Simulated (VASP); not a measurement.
# CePt₃Si seen along its three axes

CePt₃Si in the tetragonal space group P4mm; a = 3.960 Å and c = 5.453 Å. This is the relaxed structure, by PBEsol with D3(BJ) dispersion in VASP.

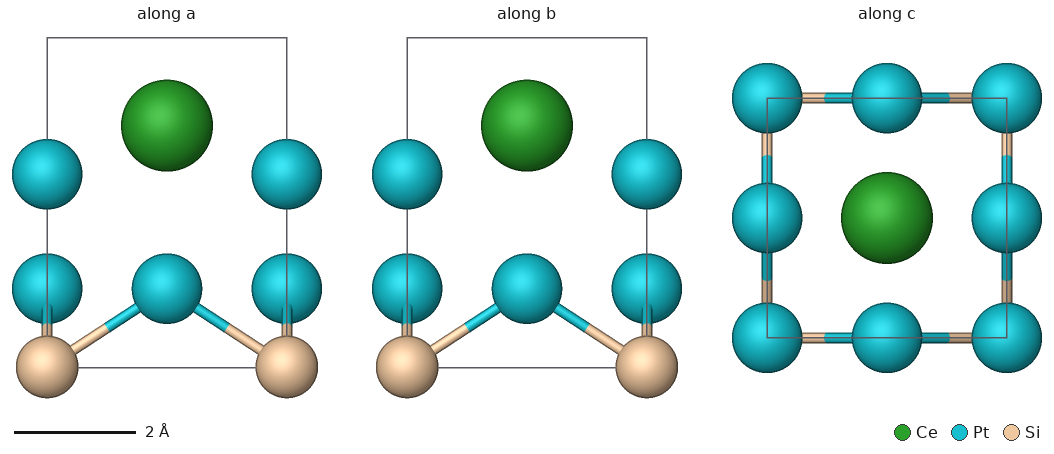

Down c the outline of the cell is a square, 3.96 Å on a side. The other two views show the cell's height c = 5.45 Å.

Atoms that lie behind one another merge in such a view: the 13 balls drawn show at 8 places down a, 8 places down b and 9 places down c.

Run time: 10 min on 16 MPI ranks of Intel Xeon 6975P-C (Granite Rapids), shared host (VASP, cell relaxation, PBEsol+D3(BJ), spin-polarised, CeSiPt3, 10 atoms, k-mesh 8×8×4, cutoff 450 eV).
